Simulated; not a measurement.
## How CrCuO2 absorbs and reflects light

Wanted: where CrCuO2 starts to absorb, how strongly, and its refractive index.

Program: an electronic-structure code. Level of theory: DFT, PBE, plane-wave PAW, default files, scalar-relativistic, independent-particle optical response without local fields. Results are calculated unless marked as measured.

**1. Set-up**

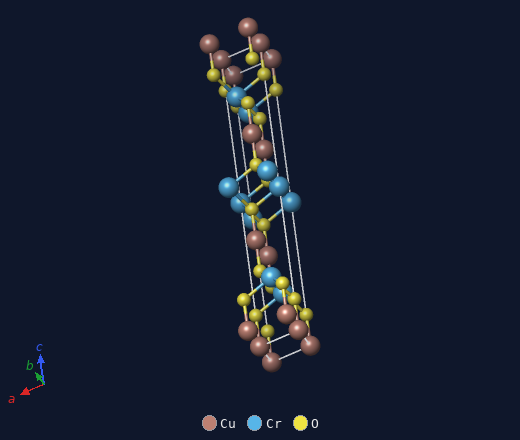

The cell as given, from a free direction (copper pink, chromium blue, oxygen yellow). 1×2×1 cells are drawn. This picture shows the conventional cell, with its axes. Some periodic images of atoms are drawn too.

**2. Spectrum**

With the density converged, the vertical transitions are summed over the zone.

File input.yaml:

```yaml
crystal:
  lattice:
    - [1.4867, 0.8583466452, 5.7]
    - [-1.4867, 0.8583466452, 5.7]
    - [0.0, -1.7166932904, 5.7]
  atoms:
    - { symbol: Cu, position: [0.0, 0.0, 0.0], spin: 0.6 }
    - { symbol: Cr, position: [0.5, 0.5, 0.5], spin: 3.0 }
    - { symbol: O, position: [0.89208, 0.89208, 0.89208] }
    - { symbol: O, position: [0.10792, 0.10792, 0.10792] }
magnetization:
  spin_polarized: true
kpoints:
  mp_grid: { grid: [9, 9, 9] }
scf:
  occupations: { method: fermi_dirac, width: 0.05 }
hamiltonian:
  xc: pbe
  pseudopotentials: { kind: paw }
output:
  optics:
    e_range: [0, 20]
    de: 0.05
    sigma: 0.15
    nscf_kmesh: { grid: [10, 10, 10] }
    bands: { spectra_wanted_up_to: 20 }
```

Command:

```console
$ dft run input.yaml --threads 4 --pin off --max-ram 8192MiB --backend cpu --events-out ev --progress --plain --runs-dir out
```

Numbers of over 12 decimals in the logs are rounded to 6 here.

Log:

```text
basis.fft_grid_basis auto: the FFT boxes are laid along the combinations [[1, 0, -1], [0, 1, -1], [0, 0, 1]] of the cell's own vectors, 2.973, 2.973 and 5.953 Å long. The dense box has 20×20×40 points. Along the cell's own vectors, as sized, it would have 40×40×40, 4.00 times as many. Of the 12 symmetry operations that the crystal satisfies within crystal.symmetry.tolerance (time reversal apart; of a slab, those that [...]
Engine: dft, x86_64-unknown-linux-gnu
Pseudopotentials: kind: paw
Pseudopotential: Cu, paw, valence charge 19, recommended cutoff 420 eV (normal), Cu.paw
Pseudopotential: Cr, paw, valence charge 14, recommended cutoff 420 eV (normal), Cr.paw
Pseudopotential: O, paw, valence charge 6, recommended cutoff 420 eV (normal), O.paw
Functional definition: PBE
  parameter kappa = 0.804
  parameter beta = 0.066725
  exchange = pbe_x(kappa = kappa, mu = beta*pi^2/3)
  correlation = pbe_c(beta = beta)
Crystal: 4 atoms, lattice volume = 43.643 Å³
Basis set: ecut = 420 eV, 817 PW (Γ), FFT grids on a1−a3, a2−a3, a3
Bands: 30, of which v1, the nominal top of the filled ones, is band 23 counted from 1 (22 counted from 0)
Symmetry: 12 space group operations
Space group: R-3m (ITA 166), of the structure as read, at distance tolerance 3.5e-5 Å
Magnetic group: BNS 166.97 (UNI 1327), of the structure as read, at distance tolerance 3.5e-5 Å
k-points: 85 of 729
Non-local potential: Cu, projectors of the file, l = 0: 3, l = 1: 2, l = 2: 3, l = 3: 1
Non-local potential: Cr, projectors of the file, l = 0: 3, l = 1: 2, l = 2: 3, l = 3: 1
Non-local potential: O, projectors of the file, l = 0: 2, l = 1: 2, l = 2: 1
PAW form: soft (Blöchl's): semilocal exchange-correlation on the pseudo side does not see the compensation charge
PAW one-centre angular grid: Cu, 590 points (default); XC on 64 Gauss nodes
PAW one-centre angular grid: Cr, 590 points (default); XC on 64 Gauss nodes
PAW one-centre angular grid: O, 110 points (default); XC on 64 Gauss nodes
Initial density: superposition of atomic densities (chi_scale 0.1, normalization cell, long waves kept (reshape's long-wave potential 0.32 eV rms))
Starting moments: Σ|m| = 3.6 μB on 2 of 4 sites
Initial wavefunctions: pseudopotential atomic-orbital guess
Functional: x = pbe(κ = 0.804, μ = 0.219515), c = pbe(β = 0.066725)
iter 1 solved again at ethr=2.37e-3 eV; its pass at ethr=3.10e-3 eV (dr2=1.06e0 eV) is discarded
SCF iter   1: F=—  HF=-11138.529153 eV  |F-HF|=—  |Δ(HF+E_count)|=         —  Δρ=4.23e-2 (↑4.23e-2 ↓4.06e-2)  dr2=1.07e0  dr2_m=3.56e-1  M=3.000 μB ∫|m|=3.162 μB  β_m=0.30  ethr=2.37e-3  ⟨swp⟩=1.0  Hψ=23573  notcnv=0
Mixer restart at iter 1: flushing history
preconditioner: auto → none  [insulator: Δε(μ)=0.601 eV  Ē_g=11.369 eV  σ=0.050 eV  W_gap=0.99  n_scr=16 (ndim 8)  ℏωp=30.3 eV  f_vac=0.000  D(μ)=0.00/eV (n_scr^D=0)  ε∞_Penn≈8.1]
SCF iter   2: F=—  HF=-11138.477085 eV  |F-HF|=—  |Δ(HF+E_count)|=   5.21e-2  Δρ=4.38e-2 (↑4.38e-2 ↓2.93e-2)  dr2=5.62e-1  dr2_m=2.50e-1  M=3.000 μB ∫|m|=3.181 μB  β_m=0.34  ethr=2.37e-3  ⟨swp⟩=2.8  Hψ=7886  notcnv=0  defer=9
SCF iter   3: F=—  HF=-11138.501817 eV  |F-HF|=—  |Δ(HF+E_count)|=   2.47e-2  Δρ=2.45e-2 (↑2.45e-2 ↓2.20e-2)  dr2=3.38e-1  dr2_m=1.03e-1  M=3.000 μB ∫|m|=3.135 μB  β_m=0.31  ethr=1.25e-3  ⟨swp⟩=2.0  Hψ=8733  notcnv=0  defer=283
SCF iter   4: F=—  HF=-11138.495439 eV  |F-HF|=—  |Δ(HF+E_count)|=   6.38e-3  Δρ=8.59e-3 (↑6.47e-3 ↓8.59e-3)  dr2=3.35e-2  dr2_m=9.05e-3  M=3.000 μB ∫|m|=3.094 μB  β_m=0.32  ethr=7.51e-4  ⟨swp⟩=2.0  Hψ=8466  notcnv=0  defer=295
SCF iter   5: F=—  HF=-11138.502829 eV  |F-HF|=—  |Δ(HF+E_count)|=   7.39e-3  Δρ=3.69e-3 (↑1.91e-3 ↓3.69e-3)  dr2=2.28e-3  dr2_m=2.59e-3  M=3.000 μB ∫|m|=3.073 μB  β_m=0.53  ethr=7.45e-5  ⟨swp⟩=2.3  Hψ=9158  notcnv=0  defer=295
SCF iter   6: F=—  HF=-11138.503060 eV  |F-HF|=—  |Δ(HF+E_count)|=   2.32e-4  Δρ=1.96e-3 (↑1.96e-3 ↓1.48e-3)  dr2=2.56e-3  dr2_m=5.53e-4  M=3.000 μB ∫|m|=3.058 μB  β_m=0.50  ethr=5.07e-6  ⟨swp⟩=2.0  Hψ=8360  notcnv=0  defer=295
SCF iter   7: F=—  HF=-11138.502769 eV  |F-HF|=—  |Δ(HF+E_count)|=   2.91e-4  Δρ=7.26e-4 (↑7.26e-4 ↓4.44e-4)  dr2=6.33e-5  dr2_m=1.26e-4  M=3.000 μB ∫|m|=3.051 μB  β_m=0.70  ethr=5.07e-6  ⟨swp⟩=2.1  Hψ=6990  notcnv=0  defer=295
SCF iter   8: F=—  HF=-11138.502839 eV  |F-HF|=—  |Δ(HF+E_count)|=   7.01e-5  Δρ=2.79e-4 (↑2.79e-4 ↓1.77e-4)  dr2=1.55e-5  dr2_m=1.69e-5  M=3.000 μB ∫|m|=3.048 μB  β_m=0.75  ethr=1.41e-7  ⟨swp⟩=2.0  Hψ=7355  notcnv=0  defer=295
SCF iter   9: F=—  HF=-11138.502841 eV  |F-HF|=—  |Δ(HF+E_count)|=   1.84e-6  Δρ=4.12e-5 (↑2.86e-5 ↓4.12e-5)  dr2=4.29e-7  dr2_m=4.06e-7  M=3.000 μB ∫|m|=3.048 μB  β_m=0.84  ethr=3.45e-8  ⟨swp⟩=2.3  Hψ=7242  notcnv=0  defer=295
SCF iter  10: F=—  HF=-11138.502841 eV  |F-HF|=—  |Δ(HF+E_count)|=   4.12e-8  Δρ=1.86e-5 (↑1.86e-5 ↓9.05e-6)  dr2=2.16e-7  dr2_m=2.38e-8  M=3.000 μB ∫|m|=3.048 μB  β_m=0.76  ethr=9.54e-10  ⟨swp⟩=2.0  Hψ=8755  notcnv=0  defer=295
SCF iter  11: F=—  HF=-11138.502841 eV  |F-HF|=—  |Δ(HF+E_count)|=   9.29e-8  Δρ=1.74e-6 (↑1.56e-6 ↓1.74e-6)  dr2=1.43e-9  dr2_m=5.16e-10  M=3.000 μB ∫|m|=3.048 μB  β_m=0.79  ethr=4.79e-10  ⟨swp⟩=2.0  Hψ=8483  notcnv=0  defer=295
SCF iter  12: F=—  HF=-11138.502841 eV  |F-HF|=—  |Δ(HF+E_count)|=  2.15e-10  Δρ=6.45e-7 (↑6.45e-7 ↓2.59e-7)  dr2=2.05e-10  dr2_m=3.72e-11  M=3.000 μB ∫|m|=3.048 μB  β_m=0.80  ethr=3.18e-12  ⟨swp⟩=2.1  Hψ=8247  notcnv=0  defer=295
SCF iter  13: F=—  HF=-11138.502841 eV  |F-HF|=—  |Δ(HF+E_count)|=  5.46e-12  Δρ=3.04e-7 (↑2.72e-7 ↓3.04e-7)  dr2=1.05e-10  dr2_m=7.96e-12  M=3.000 μB ∫|m|=3.048 μB  β_m=0.69  ethr=1.00e-12  ⟨swp⟩=2.0  Hψ=7016  notcnv=0  defer=295
SCF iter  14: F=—  HF=-11138.502841 eV  |F-HF|=—  |Δ(HF+E_count)|=  1.09e-11  Δρ=2.89e-7 (↑2.63e-7 ↓2.89e-7)  dr2=7.89e-11  dr2_m=2.07e-12  M=3.000 μB ∫|m|=3.048 μB  β_m=0.52  ethr=1.00e-12  ⟨swp⟩=1.4  Hψ=5203  notcnv=0  defer=295
SCF iter  15: F=-11138.502841 eV  HF=-11138.502841 eV  |F-HF|=1.82e-12  |Δ(HF+E_count)|=  1.09e-11  Δρ=8.83e-8 (↑3.85e-8 ↓8.83e-8)  dr2=4.60e-12  dr2_m=5.65e-13  M=3.000 μB ∫|m|=3.048 μB  ethr=1.00e-12  ⟨swp⟩=6.2  Hψ=15465  notcnv=0
SCF 1 converged in 15 iterations: F = -11138.502841 eV  dr2 = 4.60e-12
  greatest PAW one-centre occupation: 1.000 electrons in one spin orbital (limit 2), on the Cu atom at site 0 (counted from 0), in its partial waves of l = 0
NSCF: frozen V_eff on 116 k-points
output.optics: what the bands over the 52 summed would add to eps1, eps2 and the energy-loss function is held between a lower and an upper bound (6 Lanczos steps). eps1, eps2 and their loss function (loss_summed_bands) are given on every row as the summed bands alone make them. Along an axis, on a row where the two bounds hold the loss function to about 1 % of the greater of itself and 0.5 % of |1/eps|, its cell (loss_completed) is given, with the completed eps1 and eps2 that it is formed of (a cell that is left empty reads nan in the table and null in the record). The two bounds hold it so along every axis on all 401 rows up to 20.000 eV. [rest of the remark cut]
SCF converged after 15 iterations
Magnetization: 3.0000 μB (24.0000 up, 21.0000 down)
Absolute magnetization: 3.0526 μB (∫|ρ↑−ρ↓|, with the PAW one-centre terms)
Spin contamination: 0.0203 ħ² per cell (⟨S²⟩ above its minimum at these occupations)
Per-site moments (μB) at R_I (Å): [(0.010208, 0.761241), (2.399395, 0.820470), (0.00756436, 0.761241), (0.00756436, 0.761241)]
Free energy (F): -11138.502841 eV
Harris-Foulkes:  -11138.502841 eV  (|F-HF|=1.82e-12)
Internal energy: -11138.502840 eV  (E = F + TS)
E sigma→0 (E₀):  -11138.502841 eV
Entropy (-TS):   -0.000001 eV (-0.000 meV/atom)
Fermi energy:    12.462501 eV
--- Per-component energies (eV) ---
  E_band       = -669.280775
  E_kinetic    = 990.598377
  E_local      = -6901.261398  (includes V_loc(G=0)·N_el)
  E_nonlocal   = 571.880476
  E_hartree    = 2958.205514
  E_xc         = -374.071256
  E_vxc        = -478.383552  (∫ρ·V_xc dr)
  E_paw        = -3178.449614  (= ΣΔE_a)
  E_vpaw       = -768.531182  (= ΣTr[D̂ρ^β])
  E_aug_tail   = 0.005541  (compensation charges beyond the density's cutoff)
  E_ewald      = -5205.410481
  E_smearing   = -0.000001  (= −TS)
  E_closure    = -0.000000  (closes the sum)
  Σ components = -11138.502841   (vs F -11138.502841, Δ=0.00e0)
--- Band table (eV; the first three rows and the last of 170) ---
  k-point 0 ↑: bands = [... 19 lower, 9.9653, 9.9653, 10.7274, 10.7274, 11.0770, 14.0050, 14.8116, 14.8116, ... 3 higher]
  k-point 1 ↑: bands = [... 19 lower, 9.9514, 9.9815, 10.8716, 10.9949, 11.1277, 14.1494, 14.5238, 14.7411, ... 3 higher]
  k-point 2 ↑: bands = [... 19 lower, 9.9905, 10.0511, 10.9773, 11.3154, 11.3738, 13.9812, 14.5440, 14.6080, ... 3 higher]
  k-point 84 ↓: bands = [... 19 lower, 10.5924, 10.6743, 13.6967, 13.9472, 14.5745, 14.7783, 15.8797, 16.1070, ... 3 higher]
```

Elapsed: 2.6 min, on 4 threads of Intel Xeon at 2.50GHz (Skylake/Cascade Lake), shared host; peak memory 2.5 GiB; 9.2 min of CPU time.

Read-outs, printed or worked out from the files:

- magnetization: 3.000 μB
- absolute magnetization: 3.053 μB
- site moments: 0.01021, 2.399, 0.007564, 0.007564 μB
- electronic dielectric constant ε∞, mean over x, y and z (by symmetry where fewer were run): 9.017
- absorption onset, first axis (α over 10⁴ cm⁻¹, or the direct gap if that lies higher): 1.352 eV
- main peak of Im epsilon, first axis: 3.373 eV
- photocurrent from vertical transitions in a film 500 nm thick on a perfect mirror (two passes), AM1.5G, no front reflection, all carriers collected: 33.79 mA/cm²
- least direct gap on the mesh: 1.276 eV
- bands summed: 52
- spectra valid up to: 34.18 eV
- program's estimate of the k-sum error in Im epsilon: 0.16 %
- electrons in the f-sum: 19.84

The Im ε has structure finer than the step of the table below, so its rows give means over 1 eV, whole bins alone (the curve runs from 0 to 20 eV). Peaks (eV: height): E ∥ x or y 3.4: 11.6, 5.5: 6.13, 7.0: 6.35; E ∥ z 2.0: 5.73, 3.4: 8.23, 4.2: 8.00, 5.4: 8.05, 7.0: 5.83.

Im ε against photon energy; means over each step:

```
photon energy (eV)  E ∥ x or y  E ∥ z
                 1       0.156  0.607
                 2        5.52   4.65
                 3        9.66   5.55
                 4        8.64   6.39
                 5        4.31   4.30
                 6        4.87   4.66
                 7        4.97   4.98
                 8        4.07   5.14
                 9        2.43   3.17
                10        1.48   2.00
                11        1.34   2.40
                12        1.25   1.92
                13        1.48   1.85
                14        1.53   1.74
                15        1.91   1.35
                16        1.49   1.30
                17        1.46   1.25
                18        1.44   1.11
                19        1.65   1.35
```

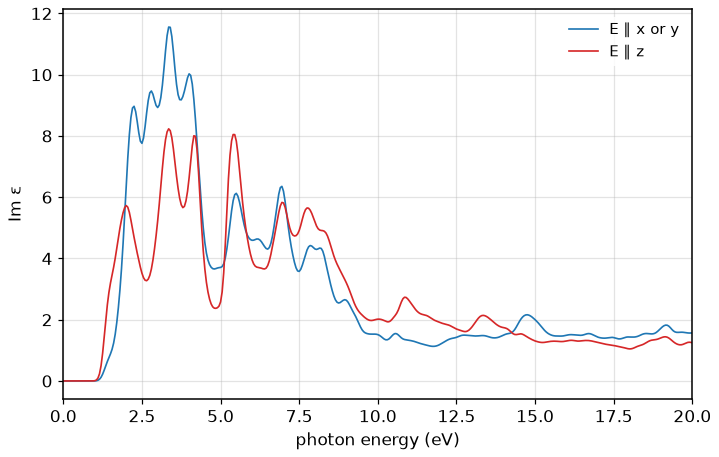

Im ε against photon energy.

Table of Re ε by photon energy:

```
photon energy (eV)  E ∥ x or y  E ∥ z
                 0        9.35   8.35
                 2        14.8   8.29
                 4        1.92   5.20
                 6        1.61   1.67
                 8      0.0745  0.495
                10       0.175  0.544
                12        1.18  0.493
                14        1.39  0.428
                16       0.927  0.755
                18       0.945  0.845
                20       0.469  0.685
```

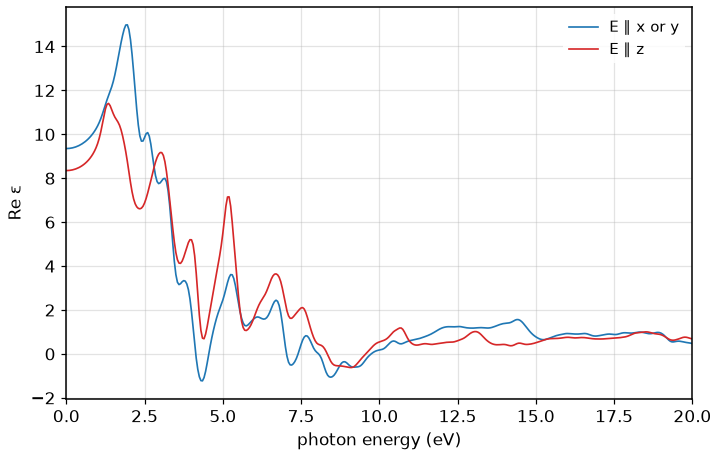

Re ε, plotted against photon energy.

The reflectivity at normal incidence has structure finer than the step of the table below, so its rows give means over 1 eV, whole bins alone (the curve runs from 0 to 20 eV). Peaks (eV: height): E ∥ x or y 4.2: 41.4, 5.5: 28.7, 7.1: 34.0, 8.4: 34.2, 14.9: 13.1, 19.3: 12.7; E ∥ z 1.8: 30.2, 3.3: 32.7, 4.2: 33.5, 5.5: 33.0, 7.0: 27.4, 8.5: 31.6, 11.1: 18.4.

The reflectivity at normal incidence by photon energy; means over each step:

```
photon energy (eV)  E ∥ x or y (%)  E ∥ z (%)
                 1            28.1       26.8
                 2            35.0       27.9
                 3            36.1       28.9
                 4            38.0       28.9
                 5            22.6       21.9
                 6            25.1       23.5
                 7            28.5       24.4
                 8            28.6       28.9
                 9            28.3       28.7
                10            15.7       15.3
                11            9.63       16.3
                12            6.27       14.5
                13            7.64       11.9
                14            7.73       14.0
                15            12.0       10.4
                16            8.85       8.37
                17            8.70       8.19
                18            8.16       6.22
                19            10.6       8.21
```

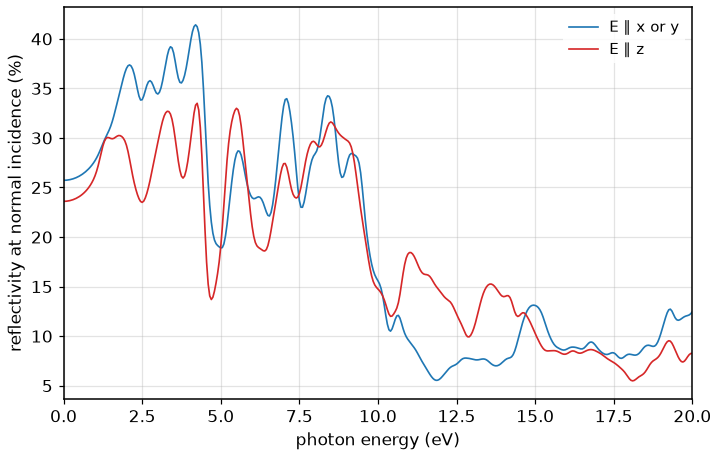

Reflectivity at normal incidence, plotted against photon energy.

The loss function −Im 1/ε at q → 0 has structure finer than the step of the table below, so its rows give means over 1 eV, whole bins alone (the curve runs from 0 to 20 eV). Peaks (eV: height): E ∥ x or y 4.7: 0.253, 10.2: 0.697, 15.4: 0.534; E ∥ z 4.5: 0.247, 6.0: 0.215, 9.7: 0.496, 12.5: 0.525, 15.0: 0.666, 19.5: 0.641.

Table of loss function −Im 1/ε at q → 0 by energy loss; means over each step:

```
energy loss (eV)  E ∥ x or y    E ∥ z
               1     0.00110  0.00466
               2      0.0271   0.0521
               3      0.0613   0.0570
               4       0.115    0.124
               5       0.187    0.118
               6       0.186    0.180
               7       0.194    0.157
               8       0.240    0.188
               9       0.397    0.321
              10       0.646    0.461
              11       0.612    0.382
              12       0.454    0.489
              13       0.409    0.455
              14       0.363    0.544
              15       0.435    0.634
              16       0.496    0.584
              17       0.505    0.609
              18       0.485    0.567
              19       0.484    0.540
```

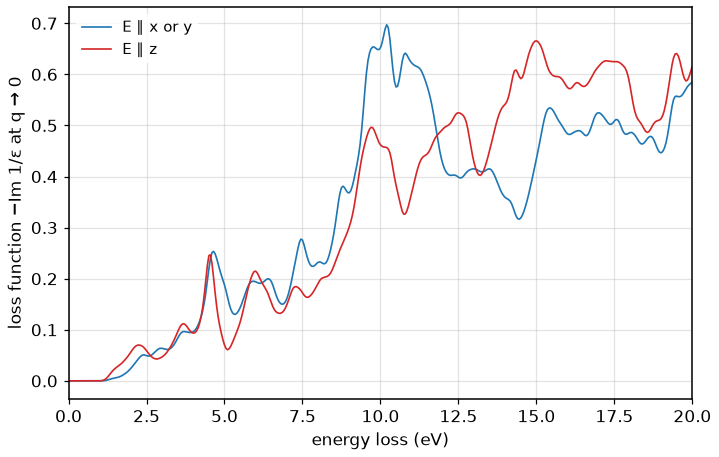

Loss function −Im 1/ε at q → 0 against energy loss.

Values under 1 per cm are given as 1. Absorption coefficient against photon energy:

```
photon energy (eV)  E ∥ x or y (1/cm)  E ∥ z (1/cm)
              0.00                  1             1
              2.00              1.6e5         1.9e5
              4.00              8.3e5         5.2e5
              6.00              7.8e5         7.0e5
              8.00              1.2e6         1.2e6
             10.00              8.3e5         8.9e5
             12.00              6.1e5         1.0e6
             14.00              8.1e5         1.2e6
             16.00              1.0e6         1.0e6
             18.00              1.1e6         9.1e5
             20.00              1.5e6         1.2e6
```

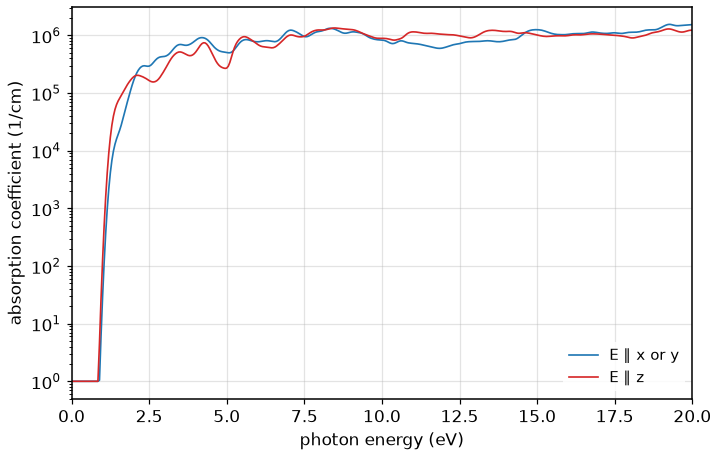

Absorption coefficient against photon energy.

Optical constants at common wavelengths, from n + ik = √ε:

```
wavelength (nm)  n xy   k xy  R (%) xy  1/α xy   n z    k z  R (%) z   1/α z
            800  3.57  0.145      31.7  440 nm  3.33  0.520     29.9  123 nm
            633  3.93  0.709      36.6   71 nm  3.09  0.919     29.6   55 nm
            532  3.42  1.257      35.2   34 nm  2.69  0.794     24.5   53 nm
            450  3.32  1.418      35.8   25 nm  2.93  0.593     25.8   60 nm
            405  3.16  1.435      34.7   22 nm  3.16  0.932     30.5   35 nm
            248  1.86  0.998      18.9   20 nm  2.40  0.537     19.0   37 nm
            193  1.78  1.220      22.8   13 nm  1.96  0.939     18.7   16 nm
```

Rows near the edge hang on the gap, which this functional as a rule makes too small, and phonon-assisted absorption is left out.

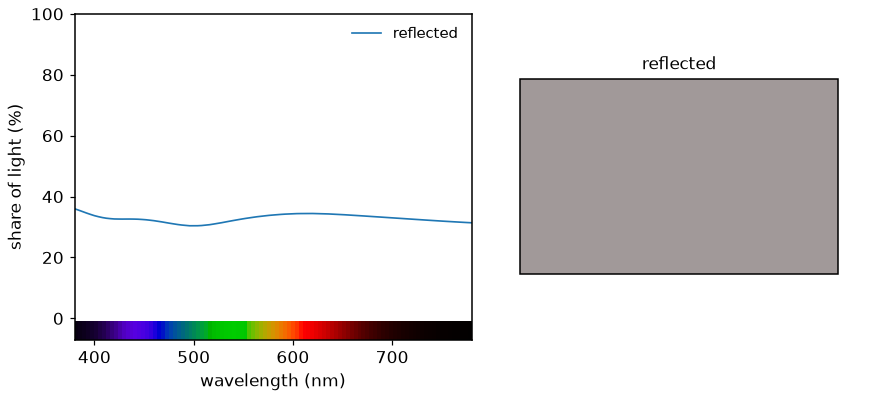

Light reflected across the visible range, with the colour that it makes of daylight (sRGB).

A polished face would reflect 33 % of daylight and look grey (CIE x = 0.320, y = 0.329 under D65).

The f-sum over the summed bands holds 19.8 of the cell's 45 electrons outside the frozen cores. Up to 20 eV the strength has a mean oscillator energy of 6.0 eV, well above the main peak, so higher transitions carry much of it.

**3. Outcome**

| Property | Result |
| --- | --- |
| electronic dielectric constant ε∞, mean over x, y and z (by symmetry where fewer were run) (independent particles) | 9.02 |
| absorption onset, first axis (α over 10⁴ cm⁻¹, or the direct gap if that lies higher) | 1.35 eV |
| main peak of Im epsilon, first axis | 3.37 eV |
| photocurrent from vertical transitions in a film 500 nm thick on a perfect mirror (two passes), AM1.5G, no front reflection, all carriers collected | 33.8 mA/cm² |

**Reading.** At this level (PBE, independent particles) CrCuO2 has a mean ε∞ = 9.02 and n = 3.15 at 1550 nm (E ∥ x); absorption sets in near 1.4 eV, and Im ε peaks at 3.4 eV (E ∥ x). The absorption coefficient passes 10⁴ cm⁻¹ at 1.35 eV, in the infrared, so it absorbs across the visible. Distinct maxima of Im ε, read by a parabola through the highest points, lie at 2.24 eV (9.0), 2.79 eV (9.5), 3.37 eV (12) and 4.01 eV (10) for E ∥ x or y. The static values by axis are 9.35 (xy), 8.35 (z). The f-sum over the summed bands holds 19.8 of the cell's 45 electrons outside the frozen cores. Up to 20 eV the strength has a mean oscillator energy of 6.0 eV, well above the main peak, so higher transitions carry much of it. A polished face would reflect 33 % of daylight and look grey (CIE x = 0.320, y = 0.329 under D65). Excitons and phonon-assisted transitions are missing, and so are local fields; PBE gaps are as a rule too small, which pulls the onset down and ε∞ up. In the base run ε includes the program's bounded estimate of what the bands above those summed add. The magnetic state comes from one start and need not be the lowest.

[Logs are printed without paths, hosts, clocks, repeated set-up lines and the standing remarks that a program may print on its own settings, such as how far it seeks lower states.]

[Hosts, paths, dates, database ids (printed as entryN), source tags and the programs' standing remarks are cut or masked in the printed files.]
